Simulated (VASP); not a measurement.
# Zone-centre vibrations of WSe₂

WSe₂ (space group P6₃/mmc, No. 194), a = 3.268 Å and c = 13.214 Å. Zone-centre modes computed with PBEsol in VASP (12 × 12 × 4 k-points), at the computed lattice constants. Each line is drawn with a width of 6 cm⁻¹, chosen for the plot; the lines are those of transverse modes, and the longitudinal ones of polar modes lie higher.

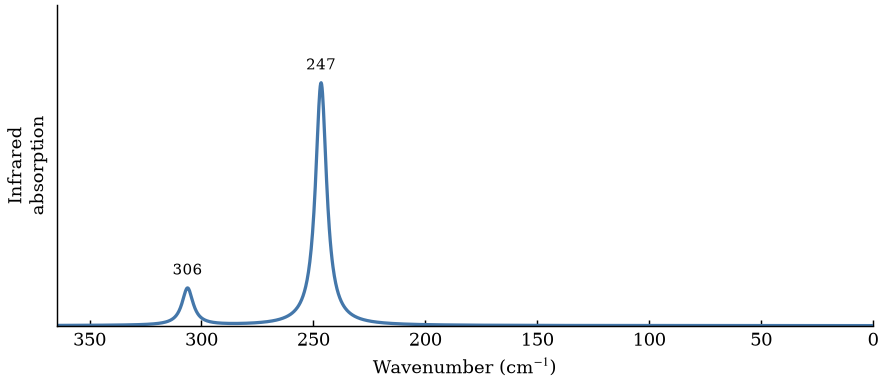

The primitive cell has six atoms, so there are 15 optical modes at the zone centre; they fall on ten frequencies. In the infrared spectrum the mode at 246.6 cm⁻¹ stands out.

Its layers are held together partly by dispersion forces, which PBEsol leaves out, so spacings and soft modes between them are uncertain.

Measured cost: 7.7 min on 8 MPI ranks of Intel Xeon 6975P-C (Granite Rapids), shared host (VASP, DFPT phonons and dielectric response, PBEsol, WSe2, 6 atoms, k-mesh 12×12×4, cutoff 500 eV).
